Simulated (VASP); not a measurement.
# The crystal structure of MgTe

MgTe in the cubic space group F4̄3m; a = 6.367 Å. The picture shows the structure after relaxing cell and atoms with LDA in VASP.

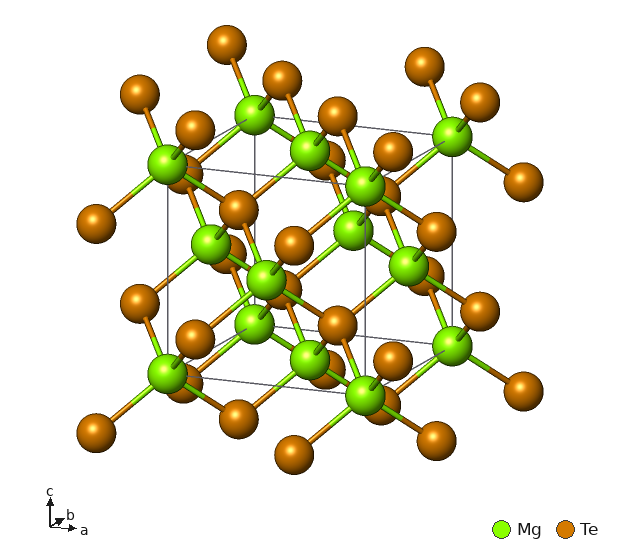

Thin lines mark the conventional cell. Atoms beyond the cell are drawn where they complete the neighbours of those inside.

Each Mg has four Te neighbours, 2.76 Å away, at the corners of a regular tetrahedron. The MgTe₄ tetrahedra share corners with one another. Each Te is bound to four Mg. The bonds link all atoms into one three-dimensional net.

With 4 formula units in a cell of 258.1 Å³ the density is 3.91 g/cm³. This is not the usual form of MgTe, which has the space group P6₃mc.

Measured cost: 7 s on 4 MPI ranks of Intel Xeon Platinum 8488C (Sapphire Rapids), shared host (VASP, cell relaxation, LDA, MgTe, 2 atoms, k-mesh 6×6×6, cutoff 500 eV).
